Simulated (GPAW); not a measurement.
# CuI (P4/nmm): G0W0 on several meshes in GPAW

Aim: the GW shift of CuI (P4/nmm) against the k mesh.

Method: LDA and many-body steps on it, plane waves, in GPAW 26.7.0.

### 1. Starting point

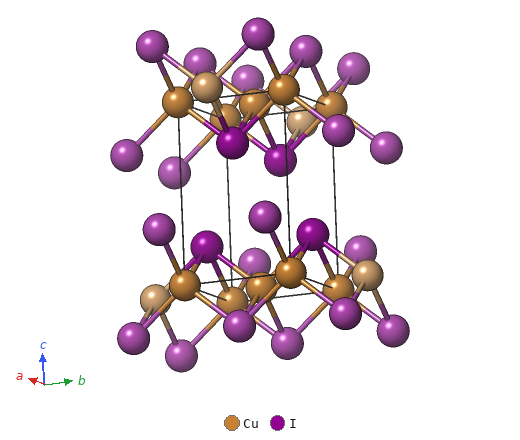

The starting structure, seen from a free direction (copper orange, iodine purple). Some periodic images of atoms are drawn too.

Structure file:

```cif
data_structure
_symmetry_space_group_name_H-M 'P 1'
_symmetry_Int_Tables_number 1
_cell_length_a 4.0902
_cell_length_b 4.0902
_cell_length_c 6.5515
_cell_angle_alpha 90.000
_cell_angle_beta 90.000
_cell_angle_gamma 90.000
_cell_volume 109.60
loop_
_atom_site_label
_atom_site_type_symbol
_atom_site_fract_x
_atom_site_fract_y
_atom_site_fract_z
_atom_site_occupancy
Cu1 Cu 0.50000 0.50000 0.00000 1
Cu2 Cu 0.00000 0.00000 0.00000 1
I3 I 0.50000 0.00000 0.25697 1
I4 I 0.00000 0.50000 0.74303 1
```

The cell and positions are those that the Materials Project relaxed with its own functionals (PBE, PBE+U or r2SCAN), kept fixed. This is not the form that CuI usually takes at ambient conditions. Spin-orbit coupling is left out unless a step names it.

### 2. Empty states on the mesh, 4×4×2 mesh, 258 bands

This step: GPAW 26.7.0; DFT, LDA, plane waves, PAW.

The sums over transitions need many empty states on a uniform mesh; this step solves for them.

run.py reads:

```python
import json
import numpy as np
from gpaw.mpi import world
from gpaw import GPAW

calc = GPAW('gs.gpw').fixed_density(kpts={'size': (4, 4, 2), 'gamma': True},
    nbands=301,
    convergence={'bands': 258},
    txt='nscf.txt')
calc.write('full.gpw', mode='all')
res = {}
kpts = calc.get_ibz_k_points()
res['kpts'] = kpts
res['eigenvalues'] = [calc.get_eigenvalues(kpt=k) for k in range(len(kpts))]
res['n_electrons'] = calc.get_number_of_electrons()

if world.rank == 0:
    with open('result.json', 'w') as f:
        json.dump(res, f, default=lambda x: x.tolist())
```

Run with:

```console
$ mpirun -n 4 gpaw python run.py
```

Numbers of over 12 decimals in the logs are rounded to 6 here.

Output:

```text
Diagonalizing LCAO Hamiltonian
Converting LCAO to pw mode
convergence criteria:
- Maximum integral of absolute [eigenst]ate change: 4e-08 eV^2 / valence electron
maximum number of iterations: 100

SCF iterations
|iter     |     time |      energy | eigst |  dens |
|iter:   1|  |             | +4.59 |       |
|iter:   2|  |             | +3.36 |       |
|iter:   3|  |             | +2.28 |       |
[...]
|iter:  17|  |             | -6.97 |       |
|iter:  18|  |             | -7.23 |       |
|iter:  19|  |             | -7.58c|       |
SCF steps: 19
  __  _  _
 | _ |_)|_||  |
 |__||  | ||/\| - 26.7.0

Input parameters:
  mode=PW(ecut=600.0),
  convergence={'bands': 258},
  gpts=array([24, 24, 40]),
  kpts=MonkhorstPack(size=(4, 4, 2), gamma=True),
  maxiter=100,
  nbands=301,
  occupations=Occupations(name='fermi-dirac', width=0.001, fixmagmom=False),
  parallel={},
  xc=XC(name='LDA')
# Writing to full.gpw (mode='all')
  [... matrices ...]

timing:  # [seconds]
  Total: 0.075  # ━━━━━━━━━━━━━━━━━━━━━━━━━━━━━━━━━━━━━━━━━━━━━━━━━━━━━━━━━━━
```

Wall time 2.2 min (4 MPI ranks of Arm Neoverse V2, shared host); peak memory 1.2 GiB; 8.9 min of CPU time.

This step gave:

```yaml
gap: 1.411 eV
k_of_the_valence_top: 0, 0, 0
k_of_the_conduction_bottom: 0, 0, 0
least_direct_gap: 1.411 eV
k_points_computed: 12
lowest_point_of_the_top_converged_band_above_the_valence_top: 89.8778 eV
```

On this mesh the gap is 1.411 eV.

### 3. 4×4×2

G0W0 replaces the xc potential by the self-energy, built once from these orbitals. Only a window of levels is corrected, while the sums run over the empty bands that the input names.

This step: G0W0 on LDA, plane waves, PAW.

run.py reads:

```python
import json
import numpy as np
from gpaw.mpi import world
from gpaw.response.g0w0 import G0W0

gw = G0W0('full.gpw',
    filename='gw',
    kpts=[0],
    bands=(16, 20),
    ecut=60,
    nbands=115,
    integrate_gamma='WS',
    ppa=True)
gw.calculate()
res = {mode: {k: v for k, v in r.items() if k != 'sigma_eskwn'}
       for mode, r in gw.all_results.items()}

if world.rank == 0:
    with open('result.json', 'w') as f:
        json.dump(res, f, default=lambda x: x.tolist())
```

Run with:

```console
$ mpirun -n 4 gpaw python run.py
```

Output:

```text
Using integrator: PointIntegrator
FrequencyGridDescriptor(from 0.000+0.000j to 0.000+27.211j eV, 2 points)
Nonperiodic BCs:  [False False False]
Using integrator: PointIntegrator
FrequencyGridDescriptor(from 0.000+0.000j to 0.000+27.211j eV, 2 points)
Nonperiodic BCs:  [False False False]
  ___  _ _ _
 |   || | | |
 | | || | | |
 |__ ||_____|
 |___|

BZ k-points: Symmetries present (total): 8

  [... matrices ...]
32 k-points: 4 x 4 x 2 Monkhorst-Pack grid + [1/8,1/8,1/4]
12 k-points in the irreducible part of the Brillouin zone
       k-points in crystal coordinates                weights
   0:     0.00000000    0.00000000    0.00000000          1/32
   1:     0.00000000    0.00000000    0.50000000          1/32
   2:     0.25000000    0.00000000    0.00000000          4/32
   3:     0.25000000    0.00000000    0.50000000          4/32
   4:     0.25000000    0.25000000    0.00000000          4/32
   5:     0.25000000    0.25000000    0.50000000          4/32
   6:     0.50000000    0.00000000    0.00000000          2/32
   7:     0.50000000    0.00000000    0.50000000          2/32
   8:     0.50000000    0.25000000    0.00000000          4/32
   9:     0.50000000    0.25000000    0.50000000          4/32
          ...
  11:     0.50000000    0.50000000    0.50000000          1/32

Distributing spins, k-points and bands (1 x 1 x 4) over 4 processes
Number of blocks: 1

Quasi particle states:
k-points (IBZ indices): [0]
Band range: (16, 20)
  [... matrices ...]
Computational parameters:
Plane wave cut-off: 60 eV
Number of bands: 115
Coulomb cutoff: None
Broadening: 0.1 eV

fxc modes: GW
Kernel: RPA
Using Godby-Needs plasmon-pole approximation:
  Fitting energy: i*E0, E0 = 1.000 Hartree
Summing all q:

Calculating screened Coulomb potential
No Coulomb truncation
FrequencyGridDescriptor(from 0.000+0.000j to 0.000+27.211j eV, 2 points)
Removing empty qpoint cache files...

Calculating chi0 body with:
    Ground state adapter containing:
    Number of spins: 1
    Number of kpoints: 32
    Number of irreducible kpoints: 12
    Number of completely occupied states: 18
    Number of partially occupied states: 18
    Occupied states memory: 6.328125 M / cpu

    Linear response parametrization:
    q_c: [0.0, 0.0, 0.0]
    Number of frequency points: 2
    Planewave cutoff: 60.0
    Number of bands: 115
    Number of planewaves: 125
    Broadening (eta): 1e-06
    comm.size: 4
    kncomm.size: 4
    blockcomm.size: 1

    Memory estimate of potentially large arrays:
        chi0_wGG: 0.476837 M / cpu
Integrating chi0 body.

Symmetries of q_c:
    Direct symmetries (Uq -> q): 8
    Indirect symmetries (TUq -> q): 8
In total 16 allowed symmetries.

  [... matrices ...]
12 groups of equivalent kpoints. 62.5% reduction.

Integral kind: response function
Integrating chi0 head and wings.

Symmetries of q_c:
    Direct symmetries (Uq -> q): 8
    Indirect symmetries (TUq -> q): 8
In total 16 allowed symmetries.

  [... matrices ...]
12 groups of equivalent kpoints. 62.5% reduction.

Integral kind: response function wings

Calculating chi0 body with:
    Ground state adapter containing:
    Number of spins: 1
    Number of kpoints: 32
    Number of irreducible kpoints: 12
    Number of completely occupied states: 18
    Number of partially occupied states: 18
    Occupied states memory: 6.328125 M / cpu

    Linear response parametrization:
[... the further q-points ...]

Results:
f:      Occupation numbers
eps:     KS-eigenvalues [eV]
vxc:     KS vxc [eV]
exx:     Exact exchange [eV]
sigma:   Self-energies [eV]
dsigma:  Self-energy derivatives
Z:       Renormalization factors
qp:      QP-energies [eV]

k-point 0 (0): (0.000, 0.000, 0.000)                GW
band       f     eps     vxc     exx   sigma  dsigma       Z      qp
                                                                   GW
  16   1.000   4.101 -27.585 -32.602   4.452  -0.313   0.762   3.670
  17   1.000   4.101 -27.585 -32.602   4.452  -0.313   0.762   3.670
  18   0.000   5.512 -12.605  -8.031  -3.322  -0.221   0.819   6.536
  19   0.000   7.092 -16.229 -11.748  -3.206  -0.249   0.801   8.113
```

Elapsed: 39 s, on 4 MPI ranks; peak memory 1.3 GiB.

This step gave:

```yaml
g0w0_gap_on_the_points_computed: 2.867 eV
least_direct_g0w0_gap_on_the_computed_points: 2.867 eV
z_at_the_valence_top: 0.7618
z_at_the_conduction_bottom: 0.8188
starting_gap_on_the_mesh: 1.411 eV
k_of_the_valence_top: 0, 0, 0
k_of_the_conduction_bottom: 0, 0, 0
```

The gap on the mesh goes from 1.41 eV to 2.87 eV, a correction of +1.46 eV.

### 4. Empty states on the mesh, 2×2×1 mesh, 125 bands

This step: DFT, LDA, plane waves, PAW.

run.py reads:

```python
import json
import numpy as np
from gpaw.mpi import world
from gpaw import GPAW

calc = GPAW('gs.gpw').fixed_density(kpts={'size': (2, 2, 1), 'gamma': True},
    nbands=145,
    convergence={'bands': 125},
    txt='nscf.txt')
calc.write('full.gpw', mode='all')
res = {}
kpts = calc.get_ibz_k_points()
res['kpts'] = kpts
res['eigenvalues'] = [calc.get_eigenvalues(kpt=k) for k in range(len(kpts))]
res['n_electrons'] = calc.get_number_of_electrons()

if world.rank == 0:
    with open('result.json', 'w') as f:
        json.dump(res, f, default=lambda x: x.tolist())
```

Run with:

```console
$ mpirun -n 4 gpaw python run.py
```

Output:

```text
Diagonalizing LCAO Hamiltonian
Converting LCAO to pw mode
convergence criteria:
- Maximum integral of absolute [eigenst]ate change: 4e-08 eV^2 / valence electron
maximum number of iterations: 100

SCF iterations
|iter     |     time |      energy | eigst |  dens |
|iter:   1|  |             | +4.20 |       |
|iter:   2|  |             | +2.86 |       |
|iter:   3|  |             | +1.78 |       |
[...]
|iter:  13|  |             | -6.89 |       |
|iter:  14|  |             | -7.21 |       |
|iter:  15|  |             | -7.74c|       |
SCF steps: 15
  __  _  _
 | _ |_)|_||  |
 |__||  | ||/\| - 26.7.0

Input parameters:
  mode=PW(ecut=600.0),
  convergence={'bands': 125},
  gpts=array([24, 24, 40]),
  kpts=MonkhorstPack(size=(2, 2, 1), gamma=True),
  maxiter=100,
  nbands=145,
  occupations=Occupations(name='fermi-dirac', width=0.001, fixmagmom=False),
  parallel={},
  xc=XC(name='LDA')
# Writing to full.gpw (mode='all')
  [... matrices ...]

timing:  # [seconds]
  Total: 0.040  # ━━━━━━━━━━━━━━━━━━━━━━━━━━━━━━━━━━━━━━━━━━━━━━━━━━━━━━━━━━━
```

Wall time 13 s (4 MPI ranks); peak memory 0.71 GiB.

Numbers from this step:

* gap: 1.411 eV
* k of the valence top: 0, 0, 0
* k of the conduction bottom: 0, 0, 0
* least direct gap: 1.411 eV
* k points computed: 3
* lowest point of the top converged band, above the valence top: 50.5472 eV

On this mesh the gap is 1.411 eV.

### 5. 2×2×1

This step: G0W0 on LDA, plane waves, PAW.

run.py reads:

```python
import json
import numpy as np
from gpaw.mpi import world
from gpaw.response.g0w0 import G0W0

gw = G0W0('full.gpw',
    filename='gw',
    kpts=[0],
    bands=(16, 20),
    ecut=60,
    nbands=115,
    integrate_gamma='WS',
    ppa=True)
gw.calculate()
res = {mode: {k: v for k, v in r.items() if k != 'sigma_eskwn'}
       for mode, r in gw.all_results.items()}

if world.rank == 0:
    with open('result.json', 'w') as f:
        json.dump(res, f, default=lambda x: x.tolist())
```

Run with:

```console
$ mpirun -n 4 gpaw python run.py
```

Output:

```text
Using integrator: PointIntegrator
FrequencyGridDescriptor(from 0.000+0.000j to 0.000+27.211j eV, 2 points)
Nonperiodic BCs:  [False False False]
Using integrator: PointIntegrator
FrequencyGridDescriptor(from 0.000+0.000j to 0.000+27.211j eV, 2 points)
Nonperiodic BCs:  [False False False]
  ___  _ _ _
 |   || | | |
 | | || | | |
 |__ ||_____|
 |___|

BZ k-points: Symmetries present (total): 8

  [... matrices ...]
4 k-points: 2 x 2 x 1 Monkhorst-Pack grid + [1/4,1/4,0.000000]
3 k-points in the irreducible part of the Brillouin zone
       k-points in crystal coordinates                weights
   0:     0.00000000    0.00000000    0.00000000          1/4
   1:     0.50000000    0.00000000    0.00000000          2/4
   2:     0.50000000    0.50000000    0.00000000          1/4

Distributing spins, k-points and bands (1 x 1 x 4) over 4 processes
Number of blocks: 1

Quasi particle states:
k-points (IBZ indices): [0]
Band range: (16, 20)
  [... matrices ...]
Computational parameters:
Plane wave cut-off: 60 eV
Number of bands: 115
Coulomb cutoff: None
Broadening: 0.1 eV

fxc modes: GW
Kernel: RPA
Using Godby-Needs plasmon-pole approximation:
  Fitting energy: i*E0, E0 = 1.000 Hartree
Summing all q:

Calculating screened Coulomb potential
No Coulomb truncation
FrequencyGridDescriptor(from 0.000+0.000j to 0.000+27.211j eV, 2 points)
Removing empty qpoint cache files...

Calculating chi0 body with:
    Ground state adapter containing:
    Number of spins: 1
    Number of kpoints: 4
    Number of irreducible kpoints: 3
    Number of completely occupied states: 18
    Number of partially occupied states: 18
    Occupied states memory: 6.328125 M / cpu

    Linear response parametrization:
    q_c: [0.0, 0.0, 0.0]
    Number of frequency points: 2
    Planewave cutoff: 60.0
    Number of bands: 115
    Number of planewaves: 125
    Broadening (eta): 1e-06
    comm.size: 4
    kncomm.size: 4
    blockcomm.size: 1

    Memory estimate of potentially large arrays:
        chi0_wGG: 0.476837 M / cpu
Integrating chi0 body.

Symmetries of q_c:
    Direct symmetries (Uq -> q): 8
    Indirect symmetries (TUq -> q): 8
In total 16 allowed symmetries.

  [... matrices ...]
3 groups of equivalent kpoints. 25.0% reduction.

Integral kind: response function
Integrating chi0 head and wings.

Symmetries of q_c:
    Direct symmetries (Uq -> q): 8
    Indirect symmetries (TUq -> q): 8
In total 16 allowed symmetries.

  [... matrices ...]
3 groups of equivalent kpoints. 25.0% reduction.

Integral kind: response function wings

Calculating chi0 body with:
    Ground state adapter containing:
    Number of spins: 1
    Number of kpoints: 4
    Number of irreducible kpoints: 3
    Number of completely occupied states: 18
    Number of partially occupied states: 18
    Occupied states memory: 6.328125 M / cpu

    Linear response parametrization:
[... the further q-points ...]

Results:
f:      Occupation numbers
eps:     KS-eigenvalues [eV]
vxc:     KS vxc [eV]
exx:     Exact exchange [eV]
sigma:   Self-energies [eV]
dsigma:  Self-energy derivatives
Z:       Renormalization factors
qp:      QP-energies [eV]

k-point 0 (0): (0.000, 0.000, 0.000)                GW
band       f     eps     vxc     exx   sigma  dsigma       Z      qp
                                                                   GW
  16   1.000   4.101 -27.585 -32.943   4.994  -0.337   0.748   3.828
  17   1.000   4.101 -27.585 -32.943   4.994  -0.337   0.748   3.828
  18   0.000   5.512 -12.605  -7.599  -3.899  -0.244   0.804   6.402
  19   0.000   7.092 -16.229 -11.316  -3.752  -0.273   0.786   8.004
```

The job ended after 5.5 s (4 MPI ranks; peak memory 1.2 GiB).

This step gave:

```yaml
g0w0_gap_on_the_points_computed: 2.574 eV
least_direct_g0w0_gap_on_the_computed_points: 2.574 eV
z_at_the_valence_top: 0.7478
z_at_the_conduction_bottom: 0.8041
starting_gap_on_the_mesh: 1.411 eV
k_of_the_valence_top: 0, 0, 0
k_of_the_conduction_bottom: 0, 0, 0
```

Against G0W0 in GPAW (4×4×2 mesh, 115 bands, screening to 60 eV, Godby-Needs plasmon pole), the gap moves by −0.293 eV.

### 6. Side by side

Times are wall times on 4 MPI ranks of Arm Neoverse V2, shared host, good to a factor of about two.

```
  run   mesh  bands  screening cutoff (eV)  DFT gap (eV)  gap on the mesh (eV)  direct (eV)   time
4×4×2  4×4×2    115                     60         1.411                 2.867        2.867   39 s
2×2×1  2×2×1    115                     60         1.411                 2.574        2.574  5.5 s
```

### 7. Results

- 4×4×2: 2.867 eV
- 2×2×1: 2.574 eV
- known limits: not at the basis limit; d shell near the gap, gap tends to lie low; no spin-orbit coupling; coarse k mesh

In words: 2×2×1: −0.293 eV against 4×4×2. Bands and cutoff are finite, so the gap is not at the basis limit. The miss can reach some tenths of an eV and take either sign; the mesh is an error of its own. These stock PAW sets were not made for GW; the filled d or f shell of I lies in the frozen core, which bears on start and correction. In the G0W0 runs levels were corrected at 1 k point alone, so a gap called «on the mesh» is the least over those, and an edge elsewhere would be missed. The 4×4×2 mesh is coarse for this cell, which bears on the long-range parts of exchange and screening. Mesh or cutoff lie under what a gap needs, so these runs test behaviour and cost; their gaps are not to be quoted. A d shell, filled or nearly so, lies near the gap. One-shot GW converges very slowly in bands there, not always from below, and on a semilocal start the gap tends to come out low; starts rich in exact exchange can overshoot instead. The many-body steps are scalar-relativistic: spin-orbit coupling is not in them.

[Paths, hosts, dates, memory and timing lines, banners, echoed tables and standing remarks are left out of the program output.]

[Logs are printed without paths, hosts, clocks, repeated set-up lines and the standing remarks that a program may print on its own settings, such as how far it seeks lower states.]

[Runs of the session that timed out or met a known fault of the program may be left out.]

[Hosts, paths, dates, database ids (printed as entryN), source tags and the programs' standing remarks are cut or masked in the printed files.]
